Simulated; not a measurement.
# Collinear magnetic orders of EuAs2Rh2, part 2 of 2

A self-consistent run ends on one state, which hangs on the start. Several orders of EuAs2Rh2 are therefore started and their energies compared.

Plane-wave spin-polarised DFT; first run at PBEsol with U = 6 eV on Eu f; each input names its own settings.

So far, largest site moment (μB): step 2 (start 1: ferro +) 6.93.

In doubt: couplings from runs with rigid moments are approximate, which bears on exchange couplings and what follows from them.

## Step 3: Start 2: antiferro q=(0,0,1/2) +−

Level of this step: PBEsol with U = 6 eV on Eu f; plane-wave spin-polarised DFT, collinear, default PAW files, self-consistent single point.

Wavevectors q are in fractions of the reciprocal vectors of the first cell as typed.

Opposed moments come next; the k mesh has the same density, so that energies compare.

The cell is doubled to 10 atoms to hold this order.

The input, input.yaml:

```yaml
crystal:
  lattice:
    - [-2.0375, 2.0375, 5.6475]
    - [2.0375, -2.0375, 5.6475]
    - [4.075, 4.075, -11.295]
  atoms:
    - { symbol: Eu, position: [0.0, 0.0, 0.0], spin: 7.0 }
    - { symbol: Eu, position: [0.0, 0.0, 0.5], spin: -7.0 }
    - { symbol: As, position: [0.63255197, 0.63255197, 0.0] }
    - { symbol: As, position: [0.63255197, 0.63255197, 0.5] }
    - { symbol: As, position: [0.36744803, 0.36744803, 0.0] }
    - { symbol: As, position: [0.36744803, 0.36744803, 0.5] }
    - { symbol: Rh, position: [0.75, 0.25, 0.25] }
    - { symbol: Rh, position: [0.75, 0.25, 0.75] }
    - { symbol: Rh, position: [0.25, 0.75, 0.25] }
    - { symbol: Rh, position: [0.25, 0.75, 0.75] }
magnetization:
  spin_polarized: true
kpoints:
  mp_grid: { grid: [14, 14, 7] }
hamiltonian:
  xc: pbesol
  hubbard:
    sites: [{ species: Eu, l: f, u_eff: 6.0 }]
    projectors: ortho-atomic
scf:
  occupations: { method: fermi_dirac, width: 0.15 }
  lower_state_search: "off"
checkpoint:
  write: ground.run
  compress: false
  write_wavefunctions: false
  write_every: 100000
```

Started as:

```console
> dft run input.yaml --threads 8 --pin off --max-ram 15360MiB --backend cpu --events-out ev --progress --plain --runs-dir out
```

Numbers of over 12 decimals in the logs are rounded to 6 here.

What it wrote:

```text
[...]
Crystal: 10 atoms, lattice volume = 187.561 Å³
Basis set: ecut = 420 eV, 3701 PW (Γ), FFT grids on a1+a2+a3, a2, −a1+a2
Bands: 106, of which v1, the nominal top of the filled ones, is band 81 counted from 1 (80 counted from 0)
Symmetry: 8 space group operations
[...]
k-points: 228 of 1372
[...]
Starting moments: Σ|m| = 14 μB on 2 of 10 sites
Starting magnetic order: antiferromagnet; a translation exchanges its spin sublattices: spin-degenerate at every k-point
[...]
SCF iter   1: F=—  HF=-61942.781761 eV  |F-HF|=—  |Δ(HF+E_count)|=         —  Δρ=1.92e-1 (↑1.92e-1 ↓1.92e-1)  dr2=2.26e1  dr2_m=5.94e1  M=0.000 μB ∫|m|=15.137 μB  β_m=1.00  ethr=3.10e-3  ⟨swp⟩=5.8  Hψ=83196  notcnv=0  defer=34
[...]
SCF iter  17: F=-61943.768145 eV  HF=-61943.768145 eV  |F-HF|=2.00e-8  |Δ(HF+E_count)|=   4.85e-9  Δρ=1.05e-6 (↑1.05e-6 ↓1.05e-6)  dr2=2.57e-8  dr2_m=1.30e-10  M=0.000 μB ∫|m|=14.329 μB  ethr=6.17e-11  ⟨swp⟩=12.5  Hψ=99220  notcnv=0
SCF 1, on 106 bands, converged in 17 iterations: F = -61943.768145 eV; the run's SCF on all bands comes behind
[...]
SCF converged after 17 iterations
Magnetization: 0.0000 μB (81.0000 up, 81.0000 down)
Absolute magnetization: 14.3293 μB (∫|ρ↑−ρ↓|, with the PAW one-centre terms)
[...]
Per-site moments (μB) at R_I (Å): [(6.919638, 1.339472), (-6.919638, 1.339472), (-0.000112249, 1.002910), (0.000112249, 1.002910), (-0.000112249, 1.002910), (0.000112249, 1.002910), (-1.3125970793690523e-17, 1.002910), (-1.3969915875718163e-16, 1.002910), (5.0967846000378684e-17, 1.002910), (4.575829558974422e-17, 1.002910)]
Free energy (F): -61943.768145 eV
[...]
Internal energy: -61943.244548 eV  (E = F + TS)
E sigma→0 (E₀):  -61943.506347 eV
Entropy (-TS):   -0.523596 eV (-52.360 meV/atom)
Fermi energy:    15.891559 eV
[...]
--- Band table (eV; the first three rows and the last of 456) ---
  k-point 0 ↑: bands = [... 77 lower, 14.5184, 14.8181, 14.8233, 15.2711, 15.7060, 16.0642, 16.1463, 16.1782, ... 21 higher]
  k-point 1 ↑: bands = [... 77 lower, 14.5951, 14.6058, 14.7389, 15.7700, 15.8268, 16.0253, 16.0947, 16.1805, ... 21 higher]
  k-point 2 ↑: bands = [... 77 lower, 14.2177, 14.5290, 14.9936, 15.8035, 15.9990, 16.1274, 16.1829, 16.4989, ... 21 higher]
  k-point 227 ↓: bands = [... 77 lower, 15.2392, 15.5547, 15.5717, 15.8961, 16.0568, 16.0936, 16.1000, 16.6935, ... 21 higher]
Bands: 108, of which v1, the nominal top of the filled ones, is band 81 counted from 1 (80 counted from 0)
[...]
SCF iter   3: F=-61943.768145 eV  HF=-61943.768145 eV  |F-HF|=4.79e-9  |Δ(HF+E_count)|=  6.33e-10  Δρ=6.42e-7 (↑6.42e-7 ↓6.42e-7)  dr2=8.78e-9  dr2_m=3.85e-11  M=0.000 μB ∫|m|=14.329 μB  ethr=1.01e-11  ⟨swp⟩=1.9  Hψ=52841  notcnv=0
SCF 2 converged in 3 iterations: F = -61943.768145 eV  dr2 = 8.78e-9
SCF converged after 20 iterations (17 of them on 106 bands)
Magnetization: 0.0000 μB (81.0000 up, 81.0000 down)
Absolute magnetization: 14.3293 μB (∫|ρ↑−ρ↓|, with the PAW one-centre terms)
[...]
Per-site moments (μB) at R_I (Å): [(6.919642, 1.339472), (-6.919642, 1.339472), (-0.0001122, 1.002910), (0.0001122, 1.002910), (-0.0001122, 1.002910), (0.0001122, 1.002910), (2.5431653870872422e-17, 1.002910), (-1.2168621979377884e-16, 1.002910), (-5.556820270528622e-17, 1.002910), (8.228253329200073e-17, 1.002910)]
Free energy (F): -61943.768145 eV
[...]
Internal energy: -61943.244550 eV  (E = F + TS)
E sigma→0 (E₀):  -61943.506348 eV
Entropy (-TS):   -0.523595 eV (-52.359 meV/atom)
Fermi energy:    15.891557 eV
[...]
--- Band table (eV; the first three rows and the last of 456) ---
  k-point 0 ↑: bands = [... 77 lower, 14.5184, 14.8181, 14.8233, 15.2711, 15.7060, 16.0642, 16.1463, 16.1782, ... 23 higher]
  k-point 1 ↑: bands = [... 77 lower, 14.5951, 14.6058, 14.7389, 15.7700, 15.8268, 16.0253, 16.0947, 16.1805, ... 23 higher]
  k-point 2 ↑: bands = [... 77 lower, 14.2177, 14.5290, 14.9936, 15.8035, 15.9990, 16.1274, 16.1829, 16.4989, ... 23 higher]
  k-point 227 ↓: bands = [... 77 lower, 15.2392, 15.5547, 15.5717, 15.8961, 16.0568, 16.0936, 16.1000, 16.6935, ... 23 higher]
Occupation matrices written to <dir>
```

The job ended after 1.7 min (8 threads of Arm Neoverse V2, shared host; peak memory 6.3 GiB; 14 min of CPU time).

Site moment by atom:

| atom | site moment (μB) |
| --- | --- |
| Eu1 | 6.92 |
| Eu2 | -6.92 |
| As3 | 0.00 |
| As4 | 0.00 |
| As5 | 0.00 |
| As6 | 0.00 |
| Rh7 | 0.00 |
| Rh8 | 0.00 |
| Rh9 | 0.00 |
| Rh10 | 0.00 |

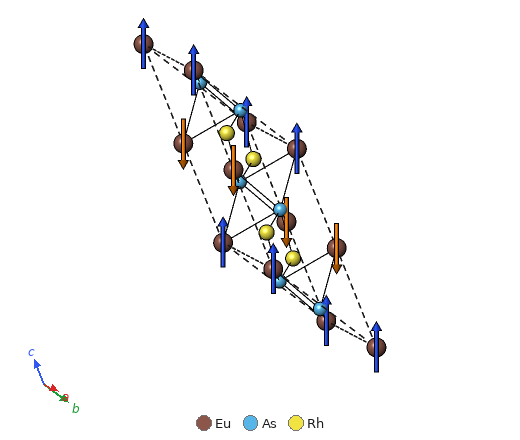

Site moment as arrows, the longest 6.92 μB. Up and down stand for the sign. Arrows give size and sign along the axis of quantisation, drawn up and down the page. The two directions have two colours. Bonds to atoms that aren't drawn are left out. Some periodic images of atoms are drawn too.

The run ends antiferromagnetic, with moments up to 6.92 μB, 0.785 meV an atom above the first run in free energy.

## Step 4: Start 3: antiferro q=(1/2,1/2,1/2) +−

A self-consistent run from these starting moments shows which magnetic state they lead to.

This order needs a doubled cell of 10 atoms.

This run holds the same structure in another cell (a 6.340 → 12.680 Å, b 6.340 → 11.295 Å, c 12.680 → 4.075 Å, α 142.5 → 90.0°, β 142.5 → 71.3°, γ 54.1 → 27.0°).

input.yaml, the sections that differ from step 3:

```yaml
crystal:
  lattice:
    - [-4.075, 4.075, 11.295]
    - [0.0, 0.0, 11.295]
    - [0.0, 4.075, 0.0]
  atoms:
    - { symbol: Eu, position: [0.0, 0.0, 0.0], spin: 7.0 }
    - { symbol: Eu, position: [0.5, 0.0, 0.0], spin: -7.0 }
    - { symbol: As, position: [0.0, 0.63255197, 0.0] }
    - { symbol: As, position: [0.5, 0.63255197, 0.0] }
    - { symbol: As, position: [0.0, 0.36744803, 0.0] }
    - { symbol: As, position: [0.5, 0.36744803, 0.0] }
    - { symbol: Rh, position: [0.0, 0.25, 0.5] }
    - { symbol: Rh, position: [0.5, 0.25, 0.5] }
    - { symbol: Rh, position: [0.5, 0.75, 0.5] }
    - { symbol: Rh, position: [0.0, 0.75, 0.5] }
kpoints:
  mp_grid: { grid: [7, 14, 14] }
# magnetization, hamiltonian, scf, checkpoint: as in step 3
```

What it wrote:

```text
[...]
Crystal: 10 atoms, lattice volume = 187.561 Å³
Basis set: ecut = 420 eV, 3669 PW (Γ), FFT grids on a1−a2−a3, a2, a3
Bands: 106, of which v1, the nominal top of the filled ones, is band 81 counted from 1 (80 counted from 0)
Symmetry: 16 space group operations
[...]
k-points: 144 of 1372
[...]
Starting moments: Σ|m| = 14 μB on 2 of 10 sites
[...]
k-point 1 ↑: bands = [... 77 lower, 14.8597, 15.5543, 15.8238, 15.8687, 16.0071, 16.0096, 17.1213, 17.5413, ... 23 higher]
  k-point 2 ↑: bands = [... 77 lower, 14.5232, 15.7833, 15.8425, 15.9781, 15.9979, 16.0303, 16.4960, 17.4646, ... 23 higher]
  k-point 143 ↓: bands = [... 77 lower, 14.3715, 14.5782, 15.5329, 15.8575, 15.9504, 16.1985, 17.5669, 17.7664, ... 23 higher]
Occupation matrices written to <dir>
[key lines of the parts left out:]
SCF converged after 20 iterations (17 of them on 106 bands)
Magnetization: 0.0000 μB (81.0000 up, 81.0000 down)
Free energy (F): -61943.783824 eV
Fermi energy:    15.887778 eV
```

Elapsed: 72 s, on 8 threads; peak memory 4.4 GiB; 9.4 min of CPU time.

Site moment by atom:

| atom | site moment (μB) |
| --- | --- |
| Eu1 | 6.93 |
| Eu2 | -6.93 |
| As3 | 0.01 |
| As4 | -0.01 |
| As5 | 0.01 |
| As6 | -0.01 |
| Rh7 | 0.00 |
| Rh8 | 0.00 |
| Rh9 | 0.00 |
| Rh10 | 0.00 |

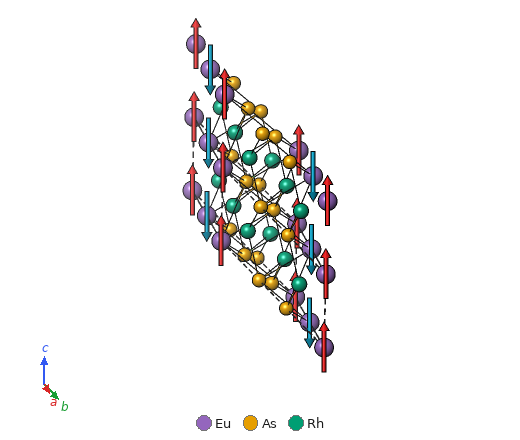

Site moment as arrows, the longest 6.93 μB. Up and down stand for the sign. Arrows give size and sign along the axis of quantisation, drawn up and down the page. The two directions have two colours. Bonds to atoms that aren't drawn are left out. 1×1×2 cells are drawn. Some periodic images of atoms are drawn too.

The run ends antiferromagnetic, with moments up to 6.93 μB, 0.782 meV an atom below the first run in free energy.

## Step 5: Order 4, typed as antiferro q=(0,1/2,0) +−

The cell is doubled to 10 atoms to hold this order.

This run holds the same structure in another cell (a 12.680 → 6.340 Å, b 11.295 → 12.680 Å, c 4.075 → 6.340 Å, α 90.0 → 142.5°, β 71.3 → 142.5°, γ 27.0 → 54.1°).

input.yaml, the sections that differ from step 4:

```yaml
crystal:
  lattice:
    - [-2.0375, 2.0375, 5.6475]
    - [4.075, -4.075, 11.295]
    - [2.0375, 2.0375, -5.6475]
  atoms:
    - { symbol: Eu, position: [0.0, 0.0, 0.0], spin: 7.0 }
    - { symbol: Eu, position: [0.0, 0.5, 0.0], spin: -7.0 }
    - { symbol: As, position: [0.63255197, 0.316275985, 0.0] }
    - { symbol: As, position: [0.63255197, 0.816275985, 0.0] }
    - { symbol: As, position: [0.36744803, 0.183724015, 0.0] }
    - { symbol: As, position: [0.36744803, 0.683724015, 0.0] }
    - { symbol: Rh, position: [0.75, 0.125, 0.5] }
    - { symbol: Rh, position: [0.75, 0.625, 0.5] }
    - { symbol: Rh, position: [0.25, 0.375, 0.5] }
    - { symbol: Rh, position: [0.25, 0.875, 0.5] }
kpoints:
  mp_grid: { grid: [14, 7, 14] }
# magnetization, hamiltonian, scf, checkpoint: as in step 4
```

What it wrote:

```text
[...]
Crystal: 10 atoms, lattice volume = 187.561 Å³
Basis set: ecut = 420 eV, 3683 PW (Γ), FFT grids on a1+a3, a2+2a3, a3
Bands: 106, of which v1, the nominal top of the filled ones, is band 81 counted from 1 (80 counted from 0)
Symmetry: 4 space group operations
[...]
k-points: 372 of 1372
[...]
Starting moments: Σ|m| = 14 μB on 2 of 10 sites
[...]
k-point 1 ↑: bands = [... 77 lower, 14.5953, 14.7346, 15.8273, 15.9367, 16.0137, 16.4249, 17.0626, 17.1689, ... 23 higher]
  k-point 2 ↑: bands = [... 77 lower, 14.3703, 14.5267, 15.7594, 15.8521, 16.0016, 16.2232, 16.4906, 16.9838, ... 23 higher]
  k-point 371 ↓: bands = [... 77 lower, 14.9723, 15.2751, 16.0300, 16.1355, 16.4299, 16.6371, 17.1419, 17.4120, ... 23 higher]
Occupation matrices written to <dir>
[key lines of the parts left out:]
SCF converged after 17 iterations (14 of them on 106 bands)
Magnetization: 0.0000 μB (81.0000 up, 81.0000 down)
Free energy (F): -61943.766676 eV
Fermi energy:    15.891437 eV
```

Elapsed: 2.5 min, on 8 threads; peak memory 9.7 GiB.

The run ends antiferromagnetic, with moments up to 6.92 μB, 0.932 meV an atom above the first run in free energy.

## Step 6: The states side by side

Lowest of the starts tried; no proof of the ground state. Ranking, by row:

| typed order | final state | order kept | energy over the lowest (meV an atom) | energy (meV a magnetic atom) | largest moment (μB) | net moment (μB a cell) | atoms |
| --- | --- | --- | --- | --- | --- | --- | --- |
| antiferro q=(1/2,1/2,1/2) +- | antiferromagnetic | yes | 0 | 0 | 6.934 | 0 | 10 |
| ferro + | ferromagnetic | yes | 0.782 | 3.912 | 6.932 | 7.194 | 5 |
| antiferro q=(0,0,1/2) +- | antiferromagnetic | yes | 1.568 | 7.84 | 6.92 | 0 | 10 |
| antiferro q=(0,1/2,0) +- | antiferromagnetic | yes | 1.715 | 8.574 | 6.919 | 0 | 10 |

## Step 7: Do the couplings give these energies?

Couplings from a run on the lowest state (rigid moments), the nearest shells, then any above a tenth of the largest J:

| pair | distance (Å) | mean J (meV) | range within the shell (meV) |
| --- | --- | --- | --- |
| Eu–Eu | 4.08 | 0.898 | 0 |
| Eu–Eu | 5.76 | 0.347 | 0 |
| Eu–Eu | 6.34 | -0.0780 | 0 |
| Eu–Eu | 8.15 | 0.0592 | 0 |
| Eu–Eu | 8.57 | -0.0524 | 0 |
| Eu–Eu | 9.11 | -0.0247 | 0 |
| Eu–Eu | 10.33 | -0.0240 | 0 |
| Eu–Eu | 11.29 | -0.0355 | 0 |

With E = −Σ J e·e over ordered pairs, summed pair by pair out to 11.53 Å, the orders cost (meV a magnetic atom):

| typed order | self-consistent | from the couplings |
| --- | --- | --- |
| antiferro q=(1/2,1/2,1/2) +- | 0.0 | 0.0 |
| ferro + | 3.9 | 3.3 |
| antiferro q=(0,0,1/2) +- | 7.8 | 8.4 |
| antiferro q=(0,1/2,0) +- | 8.6 | 7.7 |

## Step 8: Results

| Item | Value |
| --- | --- |
| lowest state found | antiferromagnetic (typed antiferro q=(1/2,1/2,1/2) +−) |
| largest site moment in that state | 6.93 μB |
| net moment a cell in that state | 0 μB |
| next state | ferromagnetic, 3.91 meV a magnetic atom higher |

What this shows: Of the runs that finished, the antiferromagnetic state from the start «antiferro q=(1/2,1/2,1/2) +−» lies lowest, with moments up to 6.93 μB, 3.9 meV a magnetic atom below the next, a ferromagnetic state. The moments on Eu change by no more than 1 % between the orders, so they keep their size. The couplings rank the orders otherwise than the self-consistent runs; why was not tested. These are free energies at a smearing of 0.15 eV; extrapolated to zero width the step to the next state is 4.85 meV a magnetic atom.

**Limits.** Only free energies at a smearing of 0.15 eV are compared; with states at the Fermi level the differences shift at zero width. Only 4 distinct end states were reached, which is no proof of the ground state: further patterns and wavevectors are not in the ranking. The cell is a database entry; whether it is the phase that this substance takes at low temperature was not checked, so the results belong to this structure alone. The program's own search for lower states was off in the run that this rests on. The 4f shell is half filled, so it carries no orbital moment to first order.

[Logs and program files are shortened in this print: banners, set-up blocks, solver, clock and traceback lines can be left out without a mark of their own.]

[Logs are printed without paths, hosts, clocks, repeated set-up lines and the standing remarks that a program may print on its own settings, such as how far it seeks lower states.]

[Hosts, paths, dates, database ids (printed as entryN), source tags and the programs' standing remarks are cut or masked in the printed files.]

[Where a cell is said to come from a database of computed structures, the database is the Materials Project.]
